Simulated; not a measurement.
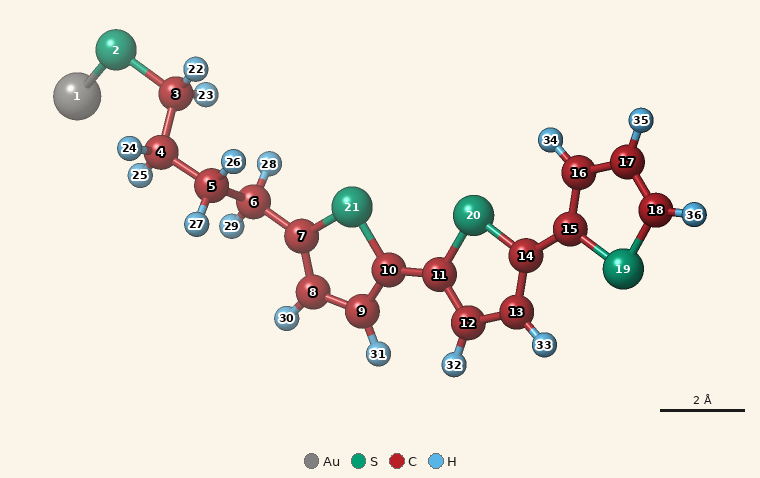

Figure 1. The starting structure (ball-and-stick view, seen at a tilt; atoms are numbered from 1 in the order of the input). Sticks mark near contacts. Bond lengths as drawn: Au–S 2.26 Å, C–C 1.38 to 1.54 Å, C–H 1.09 to 1.11 Å and C–S 1.72 to 1.83 Å.

# Molecular dynamics of C16H15AuS4 (part 1 of 2)

C16H15AuS4, computed with RKS PBE-d3bj/def2-SVP.

The geometry comes from this level: r2SCAN-D4/def2-SVP. Figures and captions count atoms from 1; the log counts them from 0 in places.

### The input
```yaml
crystal:
  periodic: [false, false, false]
  atoms:
    - {symbol: Au, position_ang: [8.477374, 0.638499, 1.247646]}
    - {symbol: S, position_ang: [7.073248, 2.398703, 1.399906]}
    - {symbol: C, position_ang: [5.439307, 1.660775, 1.042903]}
    - {symbol: C, position_ang: [5.281165, 1.080069, -0.357667]}
    - {symbol: C, position_ang: [3.860645, 0.607031, -0.673303]}
    - {symbol: C, position_ang: [3.415780, -0.617539, 0.142577]}
    - {symbol: C, position_ang: [2.045727, -1.105773, -0.204180]}
    - {symbol: C, position_ang: [1.676134, -2.258217, -0.867723]}
    - {symbol: C, position_ang: [0.275978, -2.390352, -1.048357]}
    - {symbol: C, position_ang: [-0.446139, -1.325133, -0.529236]}
    - {symbol: C, position_ang: [-1.874797, -1.125742, -0.536603]}
    - {symbol: C, position_ang: [-2.839137, -1.842092, -1.234823]}
    - {symbol: C, position_ang: [-4.154420, -1.384589, -1.006222]}
    - {symbol: C, position_ang: [-4.224968, -0.308128, -0.131273]}
    - {symbol: C, position_ang: [-5.379473, 0.422353, 0.329083]}
    - {symbol: C, position_ang: [-5.443396, 1.509235, 1.190567]}
    - {symbol: C, position_ang: [-6.766641, 1.969365, 1.414775]}
    - {symbol: C, position_ang: [-7.708791, 1.235652, 0.730716]}
    - {symbol: S, position_ang: [-6.983273, -0.023771, -0.196495]}
    - {symbol: S, position_ang: [-2.627140, 0.124963, 0.419428]}
    - {symbol: S, position_ang: [0.639462, -0.158690, 0.185132]}
    - {symbol: H, position_ang: [4.757134, 2.523070, 1.177876]}
    - {symbol: H, position_ang: [5.186169, 0.932153, 1.829805]}
    - {symbol: H, position_ang: [5.590517, 1.843785, -1.091487]}
    - {symbol: H, position_ang: [5.993303, 0.239656, -0.474291]}
    - {symbol: H, position_ang: [3.144736, 1.433990, -0.511268]}
    - {symbol: H, position_ang: [3.791041, 0.356025, -1.745677]}
    - {symbol: H, position_ang: [3.465624, -0.388296, 1.222217]}
    - {symbol: H, position_ang: [4.122621, -1.447865, -0.028807]}
    - {symbol: H, position_ang: [2.405874, -2.998192, -1.204982]}
    - {symbol: H, position_ang: [-0.199009, -3.247624, -1.529145]}
    - {symbol: H, position_ang: [-2.590162, -2.665677, -1.906172]}
    - {symbol: H, position_ang: [-5.040621, -1.820182, -1.473423]}
    - {symbol: H, position_ang: [-4.554343, 1.956402, 1.641161]}
    - {symbol: H, position_ang: [-7.018384, 2.813087, 2.060236]}
    - {symbol: H, position_ang: [-8.791144, 1.363039, 0.717096]}
basis:
  gaussian: {orbitals: def2-SVP, fitting: {mean_field: def2-universal-jkfit}}
hamiltonian: {xc: {name: PBE}, dispersion: d3bj}
md: {timestep: 2 fs, n_steps: 25, ensemble: nvt_langevin, temperature: 1500, initial_velocities: maxwell_boltzmann, friction: 0.01, seed: 336}
scf: {omitted_lower_state_checks: [starts]}
```

Run on 2 CPU threads, shared host.

Command:
```bash
dft run in.yaml --threads 2 --pin off --events-out ev --progress --plain --max-ram 32768MiB --backend cuda --devices 0, --max-vram 18GiB
```

### The program's output
```
Functional definition: PBE
  name "PBE"
  cite "Perdew, Burke & Ernzerhof, Phys. Rev. Lett. 77, 3865 (1996) doi:10.1103/PhysRevLett.77.3865"
  parent pbe
  parameter kappa = 0.804
  parameter beta = 0.06672455060314922
  exchange = pbe_x(kappa = kappa, mu = beta*pi^2/3)
  correlation = pbe_c(beta = beta)
these checks for a lower state are left out or cut short: starts
2229 factors; integrals over basis functions are off by at most 2.2e-1 eV
mean field evaluation 1: about -63754.2293 eV, gradient 1.4e2 eV
mean field evaluation 2: about -63453.5029 eV, gradient 3.1e2 eV
mean field evaluation 4: about -63801.0977 eV, gradient 4.7e1 eV
mean field evaluation 8: about -63807.1240 eV, gradient 3.2e0 eV
mean field evaluation 16: about -63807.1409 eV, gradient 1.9e-2 eV
mean field -63807.14091119 eV, -2344.8691784526 hartree, gradient 4.2e-5 eV, S^2 0.000000; 0 other end points of the search recorded, 0 dependent functions left out
the calculation of the forces begins
reference -63807.14098739 eV, -2344.8691812529 hartree; 97, 97 occupied and 306, 306 virtual orbitals, 2229 factors
md step     0: t =     0.00 fs  T =  1458.3 K  F+E_penalty+E_count = -63808.58336607 eV  E_kin = 6.786150 eV  (36 SCF iters)
these checks for a lower state are left out or cut short: starts, cluster_reference, orbital_swaps, neighbouring_geometries, increment
2229 factors; integrals over basis functions are off by at most 3.0e-1 eV
mean field evaluation 32: about -63805.2045 eV, gradient 1.2e-5 eV
mean field -63805.20447071 eV, -2344.7980155776 hartree, gradient 1.2e-5 eV, S^2 0.000000; 0 other end points of the search recorded, 0 dependent functions left out
the calculation of the forces begins
reference -63805.20454708 eV, -2344.7980183842 hartree; 97, 97 occupied and 306, 306 virtual orbitals, 2229 factors
md step     1: t =     2.00 fs  T =  1159.8 K  F+E_penalty+E_count = -63806.64330194 eV  E_kin = 5.396755 eV  (39 SCF iters, 5 dispersion substeps)
[... from here on the SCF iterations and repeated set-up lines of each step are left out, up to the last step ...]
md step     2: t =     4.00 fs  T =   848.2 K  F+E_penalty+E_count = -63805.26448000 eV  E_kin = 3.946831 eV  (35 SCF iters, 5 dispersion substeps)
md step     3: t =     6.00 fs  T =   761.3 K  F+E_penalty+E_count = -63804.75650532 eV  E_kin = 3.542450 eV  (34 SCF iters, 5 dispersion substeps)
md step     4: t =     8.00 fs  T =   692.2 K  F+E_penalty+E_count = -63804.39778940 eV  E_kin = 3.221155 eV  (34 SCF iters, 5 dispersion substeps)
md step     5: t =    10.00 fs  T =   677.2 K  F+E_penalty+E_count = -63804.43063620 eV  E_kin = 3.151051 eV  (35 SCF iters, 5 dispersion substeps)
md step     6: t =    12.00 fs  T =   815.6 K  F+E_penalty+E_count = -63805.07561654 eV  E_kin = 3.795503 eV  (35 SCF iters, 5 dispersion substeps)
md step     7: t =    14.00 fs  T =   793.2 K  F+E_penalty+E_count = -63804.47590558 eV  E_kin = 3.690964 eV  (35 SCF iters, 5 dispersion substeps)
md step     8: t =    16.00 fs  T =   777.1 K  F+E_penalty+E_count = -63803.96779209 eV  E_kin = 3.616085 eV  (35 SCF iters, 5 dispersion substeps)
md step     9: t =    18.00 fs  T =   794.1 K  F+E_penalty+E_count = -63804.03899597 eV  E_kin = 3.695278 eV  (35 SCF iters, 5 dispersion substeps)
md step    10: t =    20.00 fs  T =   825.2 K  F+E_penalty+E_count = -63804.19487603 eV  E_kin = 3.839955 eV  (35 SCF iters, 5 dispersion substeps)
md step    11: t =    22.00 fs  T =   909.9 K  F+E_penalty+E_count = -63803.79929486 eV  E_kin = 4.233906 eV  (34 SCF iters, 5 dispersion substeps)
md step    12: t =    24.00 fs  T =  1143.0 K  F+E_penalty+E_count = -63804.61227045 eV  E_kin = 5.318618 eV  (36 SCF iters, 5 dispersion substeps)
md step    13: t =    26.00 fs  T =  1030.2 K  F+E_penalty+E_count = -63804.00869593 eV  E_kin = 4.794026 eV  (33 SCF iters, 5 dispersion substeps)
md step    14: t =    28.00 fs  T =   999.6 K  F+E_penalty+E_count = -63804.00568071 eV  E_kin = 4.651307 eV  (35 SCF iters, 5 dispersion substeps)
md step    15: t =    30.00 fs  T =  1069.2 K  F+E_penalty+E_count = -63803.73991208 eV  E_kin = 4.975571 eV  (34 SCF iters, 5 dispersion substeps)
md step    16: t =    32.00 fs  T =  1236.1 K  F+E_penalty+E_count = -63804.48638195 eV  E_kin = 5.751895 eV  (34 SCF iters, 5 dispersion substeps)
md step    17: t =    34.00 fs  T =  1015.1 K  F+E_penalty+E_count = -63803.26947176 eV  E_kin = 4.723844 eV  (39 SCF iters, 5 dispersion substeps)
md step    18: t =    36.00 fs  T =  1030.9 K  F+E_penalty+E_count = -63803.78786031 eV  E_kin = 4.797241 eV  (34 SCF iters, 5 dispersion substeps)
md step    19: t =    38.00 fs  T =  1035.8 K  F+E_penalty+E_count = -63803.59983451 eV  E_kin = 4.820018 eV  (34 SCF iters, 5 dispersion substeps)
md step    20: t =    40.00 fs  T =  1000.4 K  F+E_penalty+E_count = -63803.50256649 eV  E_kin = 4.655220 eV  (15 SCF iters, 5 dispersion substeps)
md step    21: t =    42.00 fs  T =  1067.5 K  F+E_penalty+E_count = -63803.73655444 eV  E_kin = 4.967683 eV  (34 SCF iters, 5 dispersion substeps)
md step    22: t =    44.00 fs  T =  1052.7 K  F+E_penalty+E_count = -63803.98391274 eV  E_kin = 4.898739 eV  (34 SCF iters, 5 dispersion substeps)
md step    23: t =    46.00 fs  T =   978.9 K  F+E_penalty+E_count = -63802.47872859 eV  E_kin = 4.555125 eV  (34 SCF iters, 5 dispersion substeps)
md step    24: t =    48.00 fs  T =  1033.5 K  F+E_penalty+E_count = -63803.00371233 eV  E_kin = 4.809464 eV  (39 SCF iters, 5 dispersion substeps)
these checks for a lower state are left out or cut short: starts, cluster_reference, orbital_swaps, neighbouring_geometries, increment
2229 factors; integrals over basis functions are off by at most 3.3e-1 eV
mean field -63801.32794281 eV, -2344.6555558051 hartree, gradient 2.7e-5 eV, S^2 0.000000; 0 other end points of the search recorded, 0 dependent functions left out
the calculation of the forces begins
reference -63801.32802047 eV, -2344.6555586589 hartree; 97, 97 occupied and 306, 306 virtual orbitals, 2229 factors
these checks for a lower state are left out or cut short: starts
2229 factors; integrals over basis functions are off by at most 3.3e-1 eV
mean field -63801.32794281 eV, -2344.6555558051 hartree, gradient 2.7e-5 eV, S^2 0.000000; 0 other end points of the search recorded, 0 dependent functions left out
the calculation of the forces begins
reference -63801.32802047 eV, -2344.6555586589 hartree; 97, 97 occupied and 306, 306 virtual orbitals, 2229 factors
md step    25: t =    50.00 fs  T =  1043.7 K  F+E_penalty+E_count = -63802.75667093 eV  E_kin = 4.856502 eV  (15 SCF iters, 5 dispersion substeps)
```

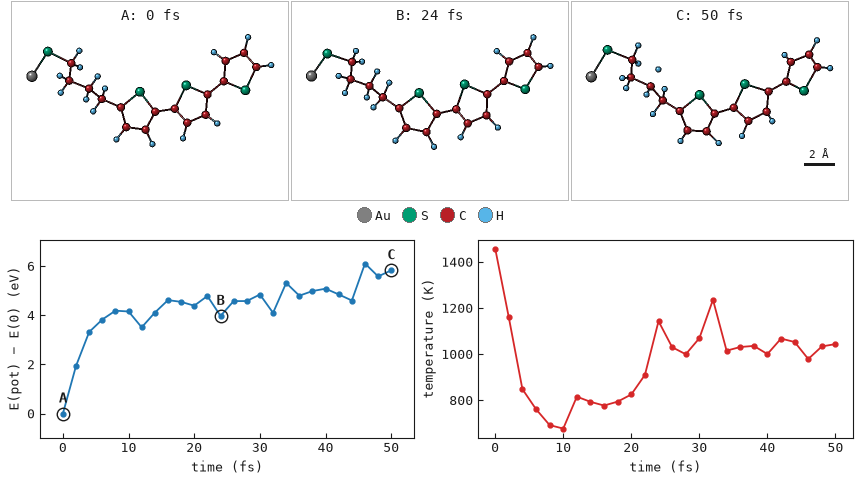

Figure 2. Frames of the molecular dynamics (ball-and-stick, seen at a tilt) above the curves, on which the letters mark them. The trajectory kept here has 26 frames over 50 fs. The temperature starts at 1458 K, ranges from 677 to 1458 K and averages 1046 K over the second half. The potential energy ends 5.827 eV above its first value. After an unweighted best fit of the last frame on the first, the root-mean-square displacement is 0.37 Å, and H34 has moved furthest (0.92 Å).

```
Total energy: -63802.75674858 eV, -2344.7080634485 hartree
Atom 0 at     8.520892     0.602311     1.212583 Å, force    -0.925895     1.054539    -0.034682 eV/Å
Atom 1 at     7.067183     2.559808     1.203067 Å, force     0.807639    -0.824479    -0.179753 eV/Å
Atom 2 at     5.344028     1.902448     0.980056 Å, force     0.182840     3.516056    -2.036276 eV/Å
Atom 3 at     5.126879     1.195268    -0.343226 Å, force    -3.215520    -0.461866     0.686558 eV/Å
Atom 4 at     3.681209     0.697707    -0.748798 Å, force    -1.138467     3.594270    -2.875098 eV/Å
Atom 5 at     3.207132    -0.611353    -0.137941 Å, force     4.400555     0.154408     1.843836 eV/Å
Atom 6 at     2.001804    -1.263112    -0.454269 Å, force    -3.400845     0.477850     0.717928 eV/Å
Atom 7 at     1.561152    -2.560853    -0.749138 Å, force     2.211798     1.751610     0.495531 eV/Å
Atom 8 at     0.210829    -2.638434    -0.768860 Å, force    -4.227625    -3.204657    -0.134099 eV/Å
Atom 9 at    -0.433984    -1.492883    -0.440266 Å, force    -3.256478     1.569208     0.173301 eV/Å
Atom 10 at    -1.837505    -1.099656    -0.402759 Å, force    -0.793745    -0.747466     0.996247 eV/Å
Atom 11 at    -2.877796    -1.906489    -0.794489 Å, force     0.337140    -0.022004    -1.148681 eV/Å
Atom 12 at    -4.170096    -1.368082    -0.530299 Å, force     1.956888    -1.985748    -1.275223 eV/Å
Atom 13 at    -4.246556    -0.223990     0.236229 Å, force     1.952933    -2.477887    -1.411080 eV/Å
Atom 14 at    -5.451375     0.296725     0.657435 Å, force    -2.752041     2.897139    -0.134298 eV/Å
Atom 15 at    -5.649028     1.332059     1.573567 Å, force    -3.679897    -0.320410    -1.176958 eV/Å
Atom 16 at    -7.061773     1.889593     1.482297 Å, force     1.905806     0.672199     2.776145 eV/Å
Atom 17 at    -7.865162     1.386189     0.522613 Å, force     3.210004    -2.512543    -0.910941 eV/Å
Atom 18 at    -6.991784     0.051542    -0.369566 Å, force     0.817241     1.070973     1.138876 eV/Å
Atom 19 at    -2.591520     0.278999     0.382898 Å, force     1.474059     1.693434     1.709737 eV/Å
Atom 20 at     0.585564    -0.298426    -0.014587 Å, force     2.740212     2.553192    -0.106581 eV/Å
Atom 21 at     4.759365     2.946982     0.990400 Å, force     0.686438    -1.942501     0.553879 eV/Å
Atom 22 at     5.270731     1.254829     1.815097 Å, force    -1.118988    -0.771498     1.354694 eV/Å
Atom 23 at     5.390702     1.571041    -1.293316 Å, force     1.432069     1.624096    -0.976211 eV/Å
Atom 24 at     5.661648     0.333292    -0.153028 Å, force     1.881950    -2.814180    -0.174546 eV/Å
Atom 25 at     2.942959     1.936553    -0.754137 Å, force     1.217411    -3.606248     0.712860 eV/Å
Atom 26 at     3.623936     0.607283    -1.907354 Å, force     0.424067    -0.013000     1.274927 eV/Å
Atom 27 at     3.365183    -0.255536     0.959905 Å, force    -0.509987    -1.524239    -0.600778 eV/Å
Atom 28 at     3.963752    -1.484403    -0.400651 Å, force    -0.241283     1.767181     0.624724 eV/Å
Atom 29 at     2.212931    -3.382373    -0.644512 Å, force     1.183041    -1.428655    -0.518130 eV/Å
Atom 30 at    -0.517597    -3.514885    -0.768907 Å, force     1.391537     0.276184    -0.532088 eV/Å
Atom 31 at    -2.524491    -2.694442    -1.510019 Å, force    -1.129325    -0.039043     0.463991 eV/Å
Atom 32 at    -4.764934    -1.719156    -1.322948 Å, force    -2.694511    -0.671415    -0.467333 eV/Å
Atom 33 at    -4.974573     1.489806     2.391925 Å, force     0.682793     0.589470     0.592551 eV/Å
Atom 34 at    -7.457058     2.560364     2.327221 Å, force     0.509944    -0.501554    -1.206585 eV/Å
Atom 35 at    -8.866035     1.418673     0.243669 Å, force    -2.321761     0.607587    -0.216443 eV/Å
Dipole moment:     0.074679    -0.391721    -0.006954 e Å
Checks for a lower state left out: starts
```

The run behind this (36 atoms in its input) needed 64 s of wall time on one NVIDIA H100 GPU, with 2 threads of AMD EPYC 7R13. The machine and GPU were shared, so the time is rough. The program was a development build.
